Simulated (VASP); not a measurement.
# Band structure of AgI by LDA, PBE and r²SCAN

AgI, cubic, space group F4̄3m (No. 216); a = 6.473 Å. The same cell and path were run with LDA, PBE and r²SCAN in VASP. Each set has its zero at its own valence-band top.

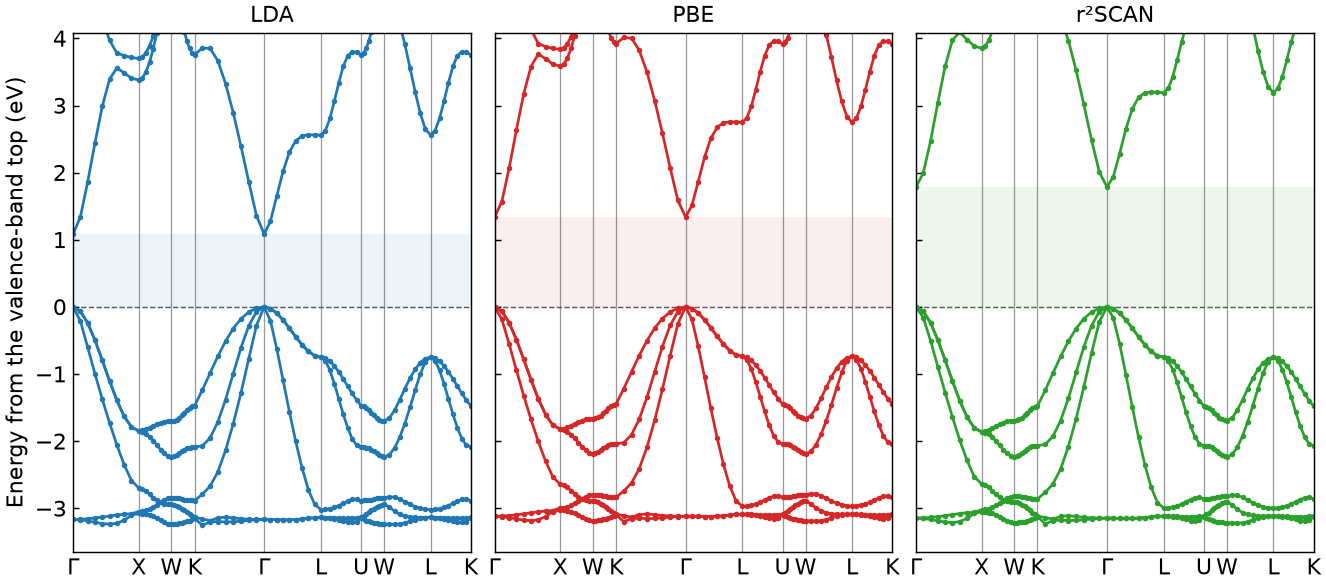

```
functional  gap on the path (eV)  smallest vertical gap (eV)  valence top  conduction bottom
       LDA                  1.08                        1.08            Γ                  Γ
       PBE                  1.34                        1.34            Γ                  Γ
    r²SCAN                  1.79                        1.79            Γ                  Γ
```

r²SCAN gives the widest gap on this path, 1.79 eV, and LDA the narrowest, 1.08 eV: 0.71 eV apart. Both band edges stay at the same points. Spin–orbit coupling is left out; with I in the crystal it would split and shift some of these bands, gaps included.

Unless a measurement is named, the values are calculated.

Measured cost of the runs behind these results (VASP, SCF and bands, AgI, 2 atoms, k-mesh 6×6×6, cutoff 350 eV), all on 4 MPI ranks of AMD EPYC 7R43 (Zen 3), shared host:

| level | wall time |
| --- | --- |
| LDA | 30 s |
| PBE | 35 s |
| r2SCAN | 1.7 min |
